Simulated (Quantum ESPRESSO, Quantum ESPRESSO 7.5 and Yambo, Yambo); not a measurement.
# Quasiparticle gap of MoS2 (2H monolayer) in Yambo

Aim: the G0W0 gap of MoS2 (2H monolayer) on PBE, step by step.

Main program and level: Quantum ESPRESSO 7.5 and Yambo 5.3.0; PBE and many-body steps on it, plane waves.

**The experiments to reproduce.**

- Gap 2.5 eV: fundamental (single-particle) direct gap, lower bound from photocurrent onset; photocurrent spectroscopy; 77 K; monolayer (suspended monolayer device) (“Probing excitonic states in suspended two-dimensional semiconductors by photocurrent spectroscopy”, 2014, pmc:4198869).

- Gap 2.75 eV: quasiparticle (electronic) gap from STS, without graphene; scanning tunnelling spectroscopy; 77 K; monolayer (“Slow cooling and efficient extraction of C-exciton hot carriers in MoS2 monolayer”, 2017, pmc:5227064).

- Gap 2.3 eV: quasiparticle (electronic) gap from STS, on graphene; scanning tunnelling spectroscopy; 77 K; monolayer on graphene (“Slow cooling and efficient extraction of C-exciton hot carriers in MoS2 monolayer”, 2017, pmc:5227064).

- Gap 1.86 eV: optical gap, A-exciton emission from PL, monolayer; photoluminescence, 532 nm excitation; 300 K; monolayer on SiO2/Si (“A Single-Step Route to Single-Crystal Molybdenum Disulphide (MoS2) Monolayer domains”, 2019, pmc:6411997).

- Gap 1.85 eV: direct optical gap from PL peak; photoluminescence, 532 nm; 300 K; monolayer (APCVD monolayer on SiO2/Si) on SiO2/Si (“Fabrication and Characterization of MoS2/h-BN and WS2/h-BN Heterostructures”, 2020, pmc:7765550).

This is a selection; 32 further reports are not listed.

Report form: the programs' logs are mostly left out.

## Step 1: The starting structure

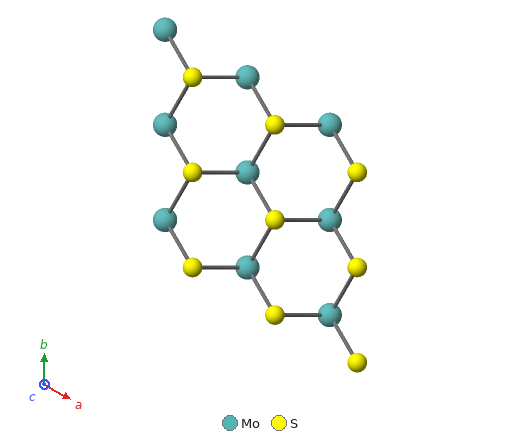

Start, viewed from above; molybdenum teal, sulfur yellow. 3×3×1 cells are drawn.

The cell holds 3 atoms: 1 Mo and 2 S. Cell: a = 3.185 Å, b = 3.185 Å, c = 16.000 Å, α = 90.0°, β = 90.0°, γ = 120.0°. Vacuum lies along c.

Coordinates:

```cif
data_structure
_symmetry_space_group_name_H-M 'P 1'
_symmetry_Int_Tables_number 1
_cell_length_a 3.1852
_cell_length_b 3.1852
_cell_length_c 16.0000
_cell_angle_alpha 90.000
_cell_angle_beta 90.000
_cell_angle_gamma 120.000
_cell_volume 140.58
loop_
_atom_site_label
_atom_site_type_symbol
_atom_site_fract_x
_atom_site_fract_y
_atom_site_fract_z
_atom_site_occupancy
Mo1 Mo 0.33333 0.66667 0.50000 1
S2 S 0.66667 0.33333 0.59769 1
S3 S 0.66667 0.33333 0.40231 1
```

The structure was relaxed with PBE. The runs that relaxed it are not among those shown.

## Step 2: Ground state

This step: Quantum ESPRESSO 7.5; DFT, PBE, plane waves, norm-conserving pseudopotentials.

The ground-state density comes first.

File pw.in:

```
&control
  calculation = 'scf'
  prefix = 'x'
  outdir = 'o'
  pseudo_dir = 'pseudo'
/
&system
  ibrav = 0
  nat = 3
  ntyp = 2
  ecutwfc = 72.0
  nbnd = 18
  force_symmorphic = .true.
/
&electrons
  conv_thr = 1e-10
  electron_maxstep = 80
  mixing_beta = 0.5
/
ATOMIC_SPECIES
  Mo 95.95 Mo.upf
  S 32.06 S.upf
CELL_PARAMETERS angstrom
  3.1851870510 -0.0000000003 0.0000000000
  -1.5925935253 2.7584529021 0.0000000000
  0.0000000000 0.0000000000 16.0000000000
ATOMIC_POSITIONS crystal
  Mo 0.3333333333 0.6666666667 0.5000000000
  S 0.6666666667 0.3333333333 0.5976878787
  S 0.6666666667 0.3333333333 0.4023121213
K_POINTS automatic
  12 12 1 0 0 0
```

The run is started by

```bash
$ OMP_NUM_THREADS=1 mpirun -n 4 pw.x -nk 4 -in pw.in > pw.out
```

Wall time 23 s (4 MPI ranks of Arm Neoverse V1, shared host); peak memory 0.44 GiB.

This step gave:

| Item | Value |
| --- | --- |
| total energy | -2515.6882 eV |
| gap | 1.657 eV |
| k of the valence top | 0, 0, 0 |
| k of the conduction bottom | 0.3333, 0.3333, 0 |
| least direct gap | 1.676 eV |

The gap is indirect, with the least direct gap 0.018 eV higher.

## Step 3: Bands along the symmetry lines

The cheap functional maps the bands first; the places of the edges decide which points the dearer methods must see.

File pw.in:

```
&control
  calculation = 'bands'
  prefix = 'x'
  outdir = 'o'
  pseudo_dir = 'pseudo'
/
&system
  ibrav = 0
  nat = 3
  ntyp = 2
  ecutwfc = 72.0
  nbnd = 19
  force_symmorphic = .true.
/
&electrons
  conv_thr = 1e-9
  electron_maxstep = 80
  diago_full_acc = .true.
  diago_thr_init = 5e-6
/
ATOMIC_SPECIES
  Mo 95.95 Mo.upf
  S 32.06 S.upf
CELL_PARAMETERS angstrom
  3.1851870510 -0.0000000003 0.0000000000
  -1.5925935253 2.7584529021 0.0000000000
  0.0000000000 0.0000000000 16.0000000000
ATOMIC_POSITIONS crystal
  Mo 0.3333333333 0.6666666667 0.5000000000
  S 0.6666666667 0.3333333333 0.5976878787
  S 0.6666666667 0.3333333333 0.4023121213
K_POINTS crystal
  25
  0.00000000 0.00000000 0.00000000 1
  0.06250000 0.00000000 0.00000000 1
  0.12500000 0.00000000 0.00000000 1
  0.18750000 0.00000000 0.00000000 1
  0.25000000 0.00000000 0.00000000 1
  0.31250000 0.00000000 0.00000000 1
  0.37500000 0.00000000 0.00000000 1
  0.43750000 0.00000000 0.00000000 1
  0.50000000 0.00000000 0.00000000 1
  0.47916667 0.04166667 0.00000000 1
  0.45833333 0.08333333 0.00000000 1
  0.43750000 0.12500000 0.00000000 1
  0.41666666 0.16666666 0.00000000 1
  0.39583333 0.20833333 0.00000000 1
  0.37500000 0.25000000 0.00000000 1
  0.35416666 0.29166666 0.00000000 1
  0.33333333 0.33333333 0.00000000 1
  0.29166666 0.29166666 0.00000000 1
  0.25000000 0.25000000 0.00000000 1
  0.20833333 0.20833333 0.00000000 1
  0.16666666 0.16666666 0.00000000 1
  0.12500000 0.12500000 0.00000000 1
  0.08333333 0.08333333 0.00000000 1
  0.04166667 0.04166667 0.00000000 1
  0.00000000 0.00000000 0.00000000 1
```

Wall time 10 s (4 MPI ranks); peak memory 0.35 GiB; 42 s of CPU time.

Numbers from this step:

```yaml
gap: 1.657 eV
k_of_the_valence_top: 0, 0, 0
k_of_the_conduction_bottom: 0.3333, 0.3333, 0
least_direct_gap: 1.676 eV
```

The gap is 1.657 eV, as in the run before at this level.

The electronic bands at the labelled points (eV, zero at the top of the highest filled band):

```csv
point,band 10,band 11,band 12,band 13,band 14,band 15,band 16,band 17
Γ,-1.76,-1.50,-1.50,0.00,2.75,2.75,3.00,3.00
M,-3.16,-1.86,-0.98,-0.63,2.23,2.74,3.86,4.29
K,-3.55,-2.86,-2.15,-0.02,1.66,3.06,3.53,4.84
Γ,-1.76,-1.50,-1.50,0.00,2.75,2.75,3.00,3.00
```

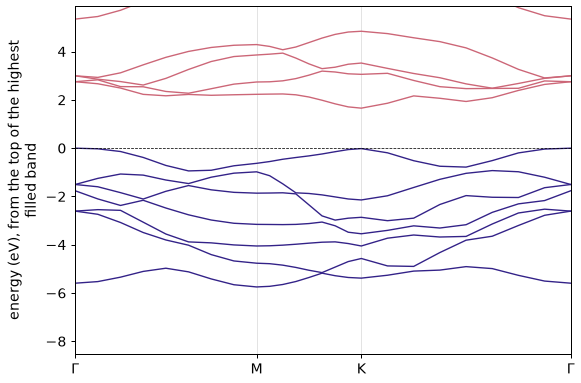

Electronic bands along the path; lines of filled and empty bands in two colours.

## Step 4: Empty states on the mesh, 9×9×1 mesh, 381 bands

The sums over transitions need many empty states on a uniform mesh; this step solves for them.

File pw.in:

```
&control
  calculation = 'nscf'
  prefix = 'x'
  outdir = 'o'
  pseudo_dir = 'pseudo'
/
&system
  ibrav = 0
  nat = 3
  ntyp = 2
  ecutwfc = 72.0
  nbnd = 381
  force_symmorphic = .true.
/
&electrons
  conv_thr = 1e-9
  electron_maxstep = 80
  diago_full_acc = .true.
  diago_thr_init = 5e-6
/
ATOMIC_SPECIES
  Mo 95.95 Mo.upf
  S 32.06 S.upf
CELL_PARAMETERS angstrom
  3.1851870510 -0.0000000003 0.0000000000
  -1.5925935253 2.7584529021 0.0000000000
  0.0000000000 0.0000000000 16.0000000000
ATOMIC_POSITIONS crystal
  Mo 0.3333333333 0.6666666667 0.5000000000
  S 0.6666666667 0.3333333333 0.5976878787
  S 0.6666666667 0.3333333333 0.4023121213
K_POINTS automatic
  9 9 1 0 0 0
```

Wall time 3.4 min (4 MPI ranks); peak memory 1.5 GiB.

This step gave:

```
gap                                                           : 1.657 eV
k of the valence top                                          : 0, 0, 0
k of the conduction bottom                                    : 0.3333, 0.3333, 0
least direct gap                                              : 1.676 eV
k points computed                                             : 12
lowest point of the top converged band, above the valence top : 105.4280 eV
```

On this mesh the gap is 1.657 eV.

## Step 5: Conversion and set-up

This step: Yambo 5.3.0; conversion and set-up on PBE, plane waves, norm-conserving pseudopotentials.

The states are converted to the many-body program's format and the q mesh is built.

The run is started by

```bash
$ (cd o/x.save; p2y > p2y.log; mv SAVE ../..); yambo > setup.log
```

## Step 6: Screening and self-energy, 9×9×1 mesh, 89 bands, screening to 129.3 eV

G0W0 replaces the xc potential by the self-energy, built once from these orbitals. Only a window of levels is corrected, while the sums run over the empty bands that the input names.

This step: G0W0 on PBE, plane waves, norm-conserving pseudopotentials.

File gw1.in:

```
HF_and_locXC
gw0
dyson
ppa
em1d
rim_cut
rim_w
RandQpts= 3000000
RandGvec= 100 RL
CUTGeo= "slab z"
RandGvecW= 9 RL
EXXRLvcs= 72 Ry
VXCRLvcs= 288 Ry
Chimod= "HARTREE"
% BndsRnXp
 1 | 89 |
%
NGsBlkXp= 9.5 Ry
% LongDrXp
 1 | 1 | 0 |
%
% GbndRnge
 1 | 89 |
%
DysSolver= "n"
ExtendOut
PPAPntXp= 27.21138 eV
% QPkrange
 1 | 1 | 12 | 15 |
 12 | 12 | 12 | 15 |
%
```

The run is started by

```bash
$ OMP_NUM_THREADS=1 mpirun -n 4 yambo -F gw1.in -J gw1 -C gw1 > gw1.log
```

Numbers from this step:

| Property | Result |
| --- | --- |
| G0W0 gap on the points computed | 2.627 eV |
| starting gap on the mesh | 1.657 eV |
| k of the valence top | 0.3333, 0.3333, 0 |
| k of the conduction bottom | 0.3333, 0.3333, 0 |
| least direct G0W0 gap on the computed points | 2.627 eV |
| Z at the valence top | 0.7518 |
| Z at the conduction bottom | 0.7479 |

The gap on the mesh goes from 1.66 eV to 2.63 eV, a correction of +0.97 eV.

Limits: finite bands, cutoff and mesh; no spin-orbit coupling. v1 is the top filled band, c1 the lowest empty one. The levels before and after the correction (eV, zero at the valence-band top of each column):

```csv
,conduction bottom,valence top
Kohn-Sham,1.66,0.00
G0W0,2.63,0.00
```

```csv
,level,energy (eV)
Kohn-Sham,(0.333 0.333 0) v2,-2.145
Kohn-Sham,(0.333 0.333 0) v1,-0.018
Kohn-Sham,(0.333 0.333 0) c1,1.657
Kohn-Sham,(0.333 0.333 0) c2,3.058
G0W0,(0.333 0.333 0) v2,-2.667
G0W0,(0.333 0.333 0) v1,0.000
G0W0,(0.333 0.333 0) c1,2.627
G0W0,(0.333 0.333 0) c2,3.950
```

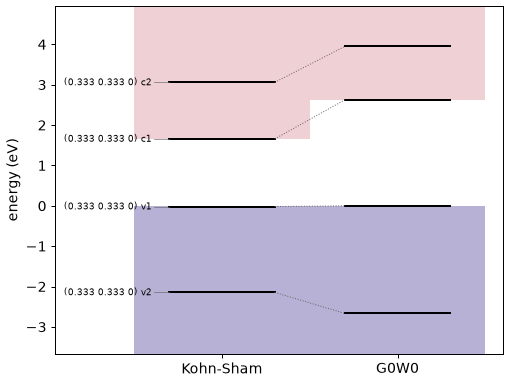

Levels before and after the correction. Shaded: valence and conduction bands.

## Step 7: Where the time went

Times are wall times on the hardware named with each run, good to a factor of about two.

```csv
step,time,memory (GiB)
ground state,23 s,0.44
bands along the symmetry lines,10 s,0.35
empty states on the mesh,3.4 min,1.5
```

## Step 8: What came out

```yaml
pbe_gap: 1.66 eV, indirect (only 18 meV under the direct gap)
g0w0_gap_on_the_mesh: 2.63 eV
gw_settings: 9×9×1 mesh, 89 bands, screening to 129.3 eV, Godby-Needs plasmon pole
known_limits: not at the basis limit; no spin-orbit coupling
```

In words: G0W0 moves the gap on the mesh from 1.66 eV to 2.63 eV (+0.97 eV), with Z of 0.75 and 0.75 at the edges. Only 2 of the mesh's irreducible points were corrected, so a valley elsewhere could overtake. The dearest step here is «screening and self-energy». Against experiment, by G0W0@PBE: the direct gap of 2.63 eV lies +0.13 eV from the measured 2.5 eV (electronic, 77 K, lower bound, suspended, 2014); the gap of 2.63 eV lies −0.12 eV from the measured 2.75 eV (electronic, 77 K, 2017); the gap of 2.63 eV lies +0.33 eV from the measured 2.3 eV (electronic, 77 K, on graphene, 2017); the direct gap of 2.63 eV lies +0.77 eV from the measured 1.86 eV (exciton, 300 K, on SiO2/Si, 2019); the direct gap of 2.63 eV lies +0.78 eV from the measured 1.85 eV (exciton, 300 K, on SiO2/Si, 2020). An exciton line or allowed optical edge lies below the quasiparticle gap by the binding energy; a forbidden edge can push the onset above it. The computed sheet is free-standing; a substrate or cover screens it further and lowers both gap and binding, while the exciton line moves little. The calculation has static nuclei and no excitons; a measured gap holds zero-point and thermal motion, which mostly lowers it. Bands and cutoff are finite, so the gap is not at the basis limit. The miss can reach some tenths of an eV and take either sign; the mesh is an error of its own. In the G0W0 run levels were corrected at 2 k points alone, so a gap called «on the mesh» is the least over those, and an edge elsewhere would be missed. The many-body steps are scalar-relativistic: spin-orbit coupling is not in them.

[Paths, hosts, dates, memory and timing lines, banners, echoed tables and standing remarks are left out of the program output.]

[Logs are printed without paths, hosts, clocks, repeated set-up lines and the standing remarks that a program may print on its own settings, such as how far it seeks lower states.]

[Runs of the session that timed out or met a known fault of the program may be left out.]

[Hosts, paths, dates, database ids (printed as entryN), source tags and the programs' standing remarks are cut or masked in the printed files.]
